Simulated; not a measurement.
**Sn4As3: geometry relaxation (part 1 of 2)**

System: Sn4As3 (7 atoms in the cell).
Method: DFT r2SCAN, scalar-relativistic, plane waves, PAW, no spin polarisation.

The structure derives from an entry of the Crystallography Open Database. Figures and captions count atoms from 1; the log counts them from 0 in places.

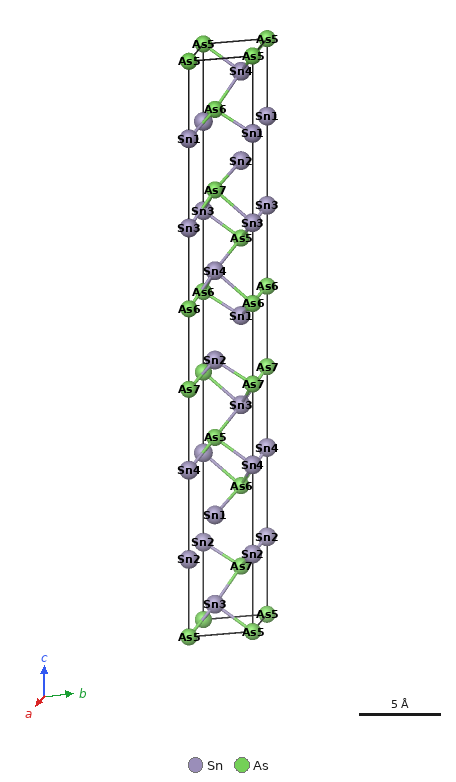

The structure as given in the input (ball-and-stick view of the cell 3 times as large as that of the calculation, set on its symmetry axes, seen slightly off an axis; atoms are numbered from 1 in the order of the input).

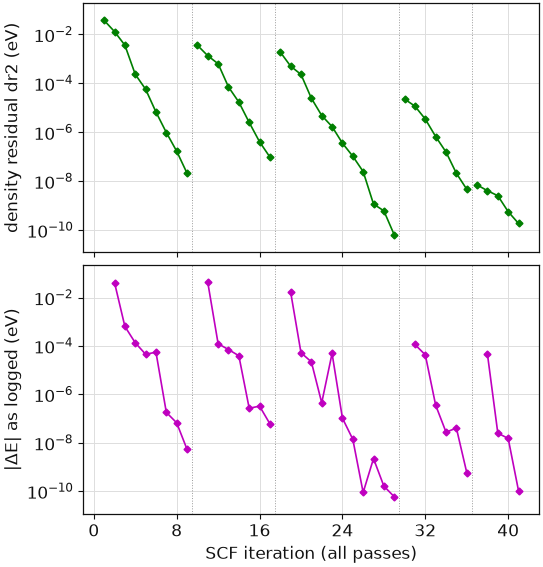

Convergence of the self-consistent field: density residual dr2 and size of the energy change against the SCF iteration. The dotted lines part the SCF passes of the relaxation: geometry steps, rejected trials and re-solves on a re-selected basis. The 5 passes take 5 to 12 iterations each, 41 in all.

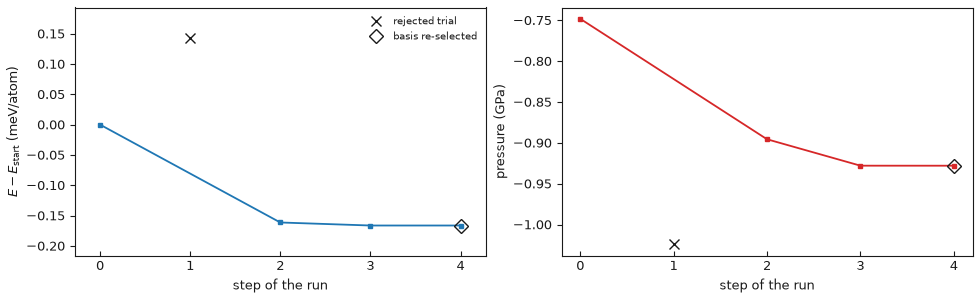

Progress of the relaxation, step by step (the first geometry is step 0 here and step 1 in the log). After 3 geometry steps the energy has fallen by 0.2 meV per atom. Largest force component: 0.052 eV/Å at the start, 0.0063 eV/Å at the end. The pressure goes from −0.75 to −0.93 GPa. The line search rejected the trial step at point 1 (counted from 0) and went back. The largest moves relative to the cell, 0.013 Å, are those of Sn1 and Sn2. Largest moves by element: Sn 0.013 Å, As 0.002 Å. Distances before and after: Sn1–As6 2.760 → 2.767 Å, Sn3–As5 2.875 → 2.881 Å, Sn3–As7 3.082 → 3.077 Å. The space group stays R-3m (No. 166). A last SCF at the same geometry on a re-selected plane-wave basis shifts the energy by next to nothing (0.0 meV per atom). (Atoms are counted from 1 in the order of the input.)

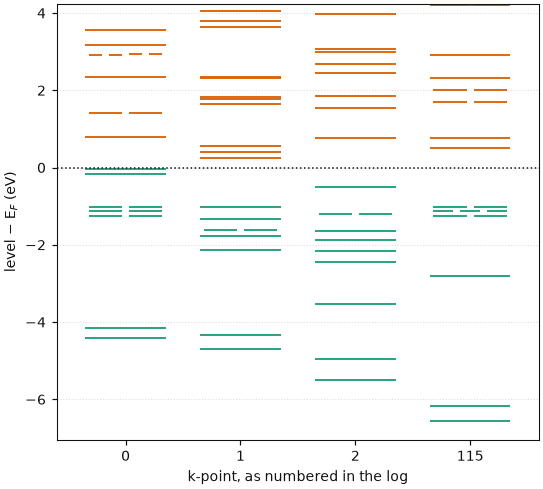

Kohn–Sham levels near the Fermi level (dotted) at the few k-points that the log prints; levels within 0.02 eV of each other stand side by side. The system is metallic on the full mesh.

The input and output of the run follow.

**Input**
```yaml
crystal:
  lattice:
    - [2.0627164088, 1.1909098739, 12.2919363852]
    - [-2.0627164088, 1.1909098739, 12.2919363852]
    - [0.0, -2.3818197478, 12.2919363852]
  atoms:
    - { symbol: Sn, position: [0.86542628, 0.86542628, 0.86542628] }
    - { symbol: Sn, position: [0.13457372, 0.13457372, 0.13457372] }
    - { symbol: Sn, position: [0.7103445169, 0.7103445169, 0.7103445169] }
    - { symbol: Sn, position: [0.2896554831, 0.2896554831, 0.2896554831] }
    - { symbol: As, position: [0.0, 0.0, 0.0] }
    - { symbol: As, position: [0.5699338205, 0.5699338205, 0.5699338205] }
    - { symbol: As, position: [0.4300661795, 0.4300661795, 0.4300661795] }
basis:
  ecutwfc: 500
  ecutrho_ratio: 4
kpoints:
  mp_grid: { grid: [10, 10, 10] }
hamiltonian:
  xc: r2scan
scf:
  occupations: { method: gaussian, width: 0.05 }
output:
  forces: true
  stress: true
  eigenvalues: true
relax:
  f_tol: 0.01
  max_steps: 40
  cell: { stress_tol: 0.1, fix: [volume] }
```

Launch command:
```bash
dft run input.yaml --threads 4 --pin off --max-ram 10240MiB --backend cpu --events-out ev --progress --plain --runs-dir out
```

**Log**
```
basis.fft_grid_basis auto: the FFT boxes are laid along the combinations [[1, 0, -1], [0, 1, -1], [0, 0, 1]] of the cell's own vectors, 4.125, 4.125 and 12.521 Å long. The dense box has 32×32×96 points. Along the cell's own vectors, as sized, it would have 96×96×96, 9.00 times as many. Of the 12 symmetry operations that the crystal satisfies within crystal.symmetry.tolerance (time reversal apart; of a slab, those that keep its plane) the dense box along the cell's own vectors carries 12, and the one as laid loses 8 of those. basis.fft_grid_basis: typed keeps the cell's own vectors: state it where this run's energies or levels are differenced outside the engine with another run's, or held beside a run that keeps those vectors.
Engine: dft, x86_64-unknown-linux-gnu
Pseudopotentials: kind: paw
Pseudopotential: Sn, paw, valence charge 14, recommended cutoff 500 eV (meta_gga), Sn.paw
Pseudopotential: As, paw, valence charge 15, recommended cutoff 500 eV (meta_gga), As.paw
Functional definition: r2SCAN
  parameter k0 = 0.174
  parameter k1 = 0.065
  parameter a1 = 4.9479
  exchange = r2scan_x(k0 = k0, k1 = k1, a1 = a1)
  correlation = r2scan_c
Crystal: 7 atoms, lattice volume = 181.172 Å³
Basis set: ecut = 500 eV, 4569 PW (Γ), FFT grids on a1−a3, a2−a3, a3, exchange–correlation on 128×128×384 points (64 copies of the dense FFT grid, shifted against one another)
Bands: 61, of which v1, the nominal top of the filled ones, is band 51 counted from 1 (50 counted from 0)
Symmetry: 12 space group operations
Space group: R-3m (ITA 166), of the structure as read, at distance tolerance 5.7e-5 Å
k-points: 116 of 1000
Non-local potential: Sn, projectors of the file, l = 0: 2, l = 1: 2, l = 2: 2, l = 3: 2
Non-local potential: As, projectors of the file, l = 0: 2, l = 1: 2, l = 2: 3, l = 3: 1
PAW form: soft (Blöchl's): semilocal exchange-correlation on the pseudo side does not see the compensation charge
PAW frozen core: Sn, regenerated for the run's functional (the file was generated under x = pbe(κ = 0.804, μ = 0.2195149727645171), c = pbe(β = 0.06672455060314922))
PAW frozen core: As, regenerated for the run's functional (the file was generated under x = pbe(κ = 0.804, μ = 0.2195149727645171), c = pbe(β = 0.06672455060314922))
PAW one-centre angular grid: Sn, 590 points (default); XC on 249 of its mesh's 2787 points in the sphere
PAW one-centre angular grid: As, 590 points (default); XC on 160 Gauss nodes
Initial density: superposition of atomic densities (neutral atoms: chi_scale 0, normalization atom), corrected by the library's trained network
Initial wavefunctions: pseudopotential atomic-orbital guess
Functional: x = r2scan, c = r2scan; τ floored in thin density (d = 2e-4 eV/Å³)
SCF iter   1: F=—  HF=-38748.587955 eV  |F-HF|=—  |Δ(HF+E_count)|=         —  Δρ=4.92e-3  dr2=3.72e-2  dr2_τ=6.44e-3  ethr=1.77e-3  ⟨swp⟩=6.6  Hψ=27597  notcnv=0  defer=53
preconditioner: auto → Kerker (q_TF=auto, 2.475 Å⁻¹)  [metal: Δε(μ)=0.002 eV  Ē_g=18.182 eV  σ=0.050 eV  W_gap=0.03  n_scr=50 (ndim 8)  ℏωp=23.2 eV  f_vac=0.002  D(μ)=2.94/eV (n_scr^D=6)]
SCF iter   2: F=—  HF=-38748.629339 eV  |F-HF|=—  |Δ(HF+E_count)|=   4.14e-2  Δρ=2.67e-3  dr2=1.30e-2  dr2_τ=1.26e-4  ethr=3.68e-5  ⟨swp⟩=2.0  Hψ=14829  notcnv=0  defer=483
SCF iter   3: F=—  HF=-38748.628700 eV  |F-HF|=—  |Δ(HF+E_count)|=   6.39e-4  Δρ=1.28e-3  dr2=3.61e-3  dr2_τ=2.85e-5  ethr=1.29e-5  ⟨swp⟩=1.2  Hψ=6643  notcnv=0  defer=483
SCF iter   4: F=—  HF=-38748.628564 eV  |F-HF|=—  |Δ(HF+E_count)|=   1.35e-4  Δρ=2.57e-4  dr2=2.33e-4  dr2_τ=2.44e-6  ethr=3.57e-6  ⟨swp⟩=2.0  Hψ=8317  notcnv=0  defer=483
SCF iter   5: F=—  HF=-38748.628610 eV  |F-HF|=—  |Δ(HF+E_count)|=   4.53e-5  Δρ=1.12e-4  dr2=5.72e-5  dr2_τ=3.77e-7  ethr=2.30e-7  ⟨swp⟩=2.8  Hψ=12441  notcnv=0  defer=483
SCF iter   6: F=—  HF=-38748.628665 eV  |F-HF|=—  |Δ(HF+E_count)|=   5.50e-5  Δρ=3.33e-5  dr2=6.68e-6  dr2_τ=4.40e-8  ethr=5.67e-8  ⟨swp⟩=3.0  Hψ=12494  notcnv=0  defer=483
SCF iter   7: F=—  HF=-38748.628664 eV  |F-HF|=—  |Δ(HF+E_count)|=   1.79e-7  Δρ=1.18e-5  dr2=9.71e-7  dr2_τ=9.90e-9  ethr=6.61e-9  ⟨swp⟩=3.0  Hψ=12604  notcnv=0  defer=483
SCF iter   8: F=—  HF=-38748.628665 eV  |F-HF|=—  |Δ(HF+E_count)|=   6.62e-8  Δρ=4.57e-6  dr2=1.67e-7  dr2_τ=1.12e-9  ethr=9.62e-10  ⟨swp⟩=2.9  Hψ=12114  notcnv=0  defer=483
SCF iter   9: F=-38748.628664 eV  HF=-38748.628665 eV  |F-HF|=2.35e-8  |Δ(HF+E_count)|=   5.30e-9  Δρ=2.14e-6  dr2=2.10e-8  dr2_τ=1.45e-10  ethr=9.90e-11  ⟨swp⟩=9.9  Hψ=30223  notcnv=0
SCF 1 converged in 9 iterations: F = -38748.628664 eV  dr2 = 2.10e-8
  greatest PAW one-centre occupation: 0.999 electrons in one spin orbital (limit 2), on the As atom at site 6 (counted from 0), in its partial waves of l = 2
relax step   1: F+E_penalty+E_count = -38748.62866450 eV  Δ(F+E_penalty+E_count) = +0.000e0 eV  max|allowed force component| = 5.192e-2 eV/Å  Δτ_max = 0.0000 Å  P = -0.748 GPa  Ω = 181.172 Å³  fix = [volume]  reactions: volume -0.748 GPa  (9 SCF iters, dr2 threshold 1.00e-7 eV, accepted)
Basis set: ecut = 500 eV, 4563 PW (Γ), FFT grids on a1−a3, a2−a3, a3, exchange–correlation on 128×128×384 points (64 copies of the dense FFT grid, shifted against one another)
Initial density: handed on by an earlier stage of this run
Initial wavefunctions: those handed on with the density
iter 1 solved again at ethr=3.46e-6 eV; its pass at ethr=3.10e-3 eV (dr2=3.49e-3 eV) is discarded
SCF iter   1: F=—  HF=-38748.584854 eV  |F-HF|=—  |Δ(HF+E_count)|=         —  Δρ=1.37e-3  dr2=3.58e-3  dr2_τ=3.56e-2  ethr=3.46e-6  ⟨swp⟩=2.3  Hψ=31956  notcnv=0
preconditioner: auto → Kerker (q_TF=auto, 2.475 Å⁻¹)  [metal: Δε(μ)=0.003 eV  Ē_g=18.162 eV  σ=0.050 eV  W_gap=0.03  n_scr=50 (ndim 8)  ℏωp=23.2 eV  f_vac=0.003  D(μ)=2.63/eV (n_scr^D=6)]
SCF iter   2: F=—  HF=-38748.627426 eV  |F-HF|=—  |Δ(HF+E_count)|=   4.26e-2  Δρ=9.08e-4  dr2=1.34e-3  dr2_τ=2.29e-5  ethr=3.46e-6  ⟨swp⟩=3.0  Hψ=12816  notcnv=0
SCF iter   3: F=—  HF=-38748.627549 eV  |F-HF|=—  |Δ(HF+E_count)|=   1.23e-4  Δρ=5.38e-4  dr2=6.29e-4  dr2_τ=5.64e-6  ethr=1.33e-6  ⟨swp⟩=1.0  Hψ=7076  notcnv=0
SCF iter   4: F=—  HF=-38748.627620 eV  |F-HF|=—  |Δ(HF+E_count)|=   7.08e-5  Δρ=9.18e-5  dr2=7.08e-5  dr2_τ=2.95e-7  ethr=6.23e-7  ⟨swp⟩=2.0  Hψ=8270  notcnv=0
SCF iter   5: F=—  HF=-38748.627659 eV  |F-HF|=—  |Δ(HF+E_count)|=   3.93e-5  Δρ=4.66e-5  dr2=1.70e-5  dr2_τ=6.05e-8  ethr=7.01e-8  ⟨swp⟩=2.0  Hψ=12914  notcnv=0
SCF iter   6: F=—  HF=-38748.627659 eV  |F-HF|=—  |Δ(HF+E_count)|=   2.65e-7  Δρ=2.57e-5  dr2=2.50e-6  dr2_τ=2.08e-8  ethr=1.68e-8  ⟨swp⟩=2.0  Hψ=12920  notcnv=0
SCF iter   7: F=—  HF=-38748.627659 eV  |F-HF|=—  |Δ(HF+E_count)|=   3.24e-7  Δρ=1.15e-5  dr2=4.05e-7  dr2_τ=4.60e-9  ethr=2.47e-9  ⟨swp⟩=2.1  Hψ=8144  notcnv=0
SCF iter   8: F=-38748.627659 eV  HF=-38748.627660 eV  |F-HF|=3.67e-8  |Δ(HF+E_count)|=   6.02e-8  Δρ=5.10e-6  dr2=9.56e-8  dr2_τ=7.34e-10  ethr=1.67e-10  ⟨swp⟩=5.3  Hψ=22355  notcnv=0
SCF 2 converged in 8 iterations: F = -38748.627659 eV  dr2 = 9.56e-8
relax step   2: F+E_penalty+E_count = -38748.62765950 eV  Δ(F+E_penalty+E_count) = +1.005e-3 eV  max|allowed force component| = 6.378e-2 eV/Å  Δτ_max = 0.0345 Å  P = -1.024 GPa  Ω = 181.172 Å³  energy of the carried Pulay correction = -1.926e-18 eV  fix = [volume]  (8 SCF iters, dr2 threshold 1.68e-7 eV, rejected (line search))
iter 1 solved again at ethr=1.95e-6 eV; its pass at ethr=3.10e-3 eV (dr2=1.97e-3 eV) is discarded
SCF iter   1: F=—  HF=-38748.612795 eV  |F-HF|=—  |Δ(HF+E_count)|=         —  Δρ=8.74e-4  dr2=1.89e-3  dr2_τ=1.33e-2  ethr=1.95e-6  ⟨swp⟩=2.3  Hψ=29126  notcnv=0
preconditioner: auto → Kerker (q_TF=auto, 2.475 Å⁻¹)  [metal: Δε(μ)=0.005 eV  Ē_g=18.164 eV  σ=0.050 eV  W_gap=0.05  n_scr=50 (ndim 8)  ℏωp=23.2 eV  f_vac=0.003  D(μ)=2.77/eV (n_scr^D=6)]
SCF iter   2: F=—  HF=-38748.629671 eV  |F-HF|=—  |Δ(HF+E_count)|=   1.69e-2  Δρ=5.64e-4  dr2=5.01e-4  dr2_τ=9.29e-6  ethr=1.87e-6  ⟨swp⟩=2.7  Hψ=11750  notcnv=0
SCF iter   3: F=—  HF=-38748.629724 eV  |F-HF|=—  |Δ(HF+E_count)|=   5.21e-5  Δρ=3.16e-4  dr2=2.30e-4  dr2_τ=2.02e-6  ethr=4.96e-7  ⟨swp⟩=1.0  Hψ=7076  notcnv=0
SCF iter   4: F=—  HF=-38748.629745 eV  |F-HF|=—  |Δ(HF+E_count)|=   2.20e-5  Δρ=5.15e-5  dr2=2.45e-5  dr2_τ=9.80e-8  ethr=2.28e-7  ⟨swp⟩=2.0  Hψ=8402  notcnv=0
SCF iter   5: F=—  HF=-38748.629745 eV  |F-HF|=—  |Δ(HF+E_count)|=   4.45e-7  Δρ=2.94e-5  dr2=4.81e-6  dr2_τ=4.51e-8  ethr=2.43e-8  ⟨swp⟩=2.0  Hψ=12919  notcnv=0
SCF iter   6: F=—  HF=-38748.629794 eV  |F-HF|=—  |Δ(HF+E_count)|=   4.88e-5  Δρ=1.98e-5  dr2=1.69e-6  dr2_τ=1.09e-8  ethr=4.77e-9  ⟨swp⟩=2.0  Hψ=12917  notcnv=0
SCF iter   7: F=—  HF=-38748.629794 eV  |F-HF|=—  |Δ(HF+E_count)|=   1.03e-7  Δρ=8.96e-6  dr2=3.56e-7  dr2_τ=2.71e-9  ethr=1.67e-9  ⟨swp⟩=1.9  Hψ=8328  notcnv=0
SCF iter   8: F=—  HF=-38748.629794 eV  |F-HF|=—  |Δ(HF+E_count)|=   1.39e-8  Δρ=4.42e-6  dr2=1.04e-7  dr2_τ=5.74e-10  ethr=3.52e-10  ⟨swp⟩=2.7  Hψ=9949  notcnv=0
SCF iter   9: F=—  HF=-38748.629794 eV  |F-HF|=—  |Δ(HF+E_count)|=  8.73e-11  Δρ=1.84e-6  dr2=2.46e-8  dr2_τ=1.29e-10  ethr=1.03e-10  ⟨swp⟩=2.2  Hψ=11197  notcnv=0
SCF iter  10: F=—  HF=-38748.629794 eV  |F-HF|=—  |Δ(HF+E_count)|=   2.20e-9  Δρ=5.61e-7  dr2=1.15e-9  dr2_τ=1.02e-11  ethr=2.43e-11  ⟨swp⟩=2.0  Hψ=12221  notcnv=0
SCF iter  11: F=—  HF=-38748.629794 eV  |F-HF|=—  |Δ(HF+E_count)|=  1.60e-10  Δρ=3.00e-7  dr2=6.07e-10  dr2_τ=4.10e-12  ethr=1.00e-12  ⟨swp⟩=5.1  Hψ=25911  notcnv=0
SCF iter  12: F=-38748.629794 eV  HF=-38748.629794 eV  |F-HF|=2.18e-11  |Δ(HF+E_count)|=  5.82e-11  Δρ=9.25e-8  dr2=6.34e-11  dr2_τ=1.80e-13  ethr=1.00e-12  ⟨swp⟩=3.2  Hψ=26272  notcnv=0
SCF 3 converged in 12 iterations: F = -38748.629794 eV  dr2 = 6.34e-11
relax step   3: F+E_penalty+E_count = -38748.62979399 eV  Δ(F+E_penalty+E_count) = -1.129e-3 eV  max|allowed force component| = 1.417e-2 eV/Å  Δτ_max = 0.0133 Å  P = -0.896 GPa  Ω = 181.172 Å³  energy of the carried Pulay correction = -1.926e-18 eV  fix = [volume]  reactions: volume -0.896 GPa  (12 SCF iters, accepted)
iter 1 solved again at ethr=2.30e-8 eV; its pass at ethr=3.10e-3 eV (dr2=2.32e-5 eV) is discarded
```

Timing: the r2SCAN fixed-volume relaxation behind this (7 atoms in its input) needed 4.1 min of wall time on 4 threads of Intel Xeon at 2.7 GHz, with a peak memory of 1.8 GiB. The host was shared, and the program was a development build.
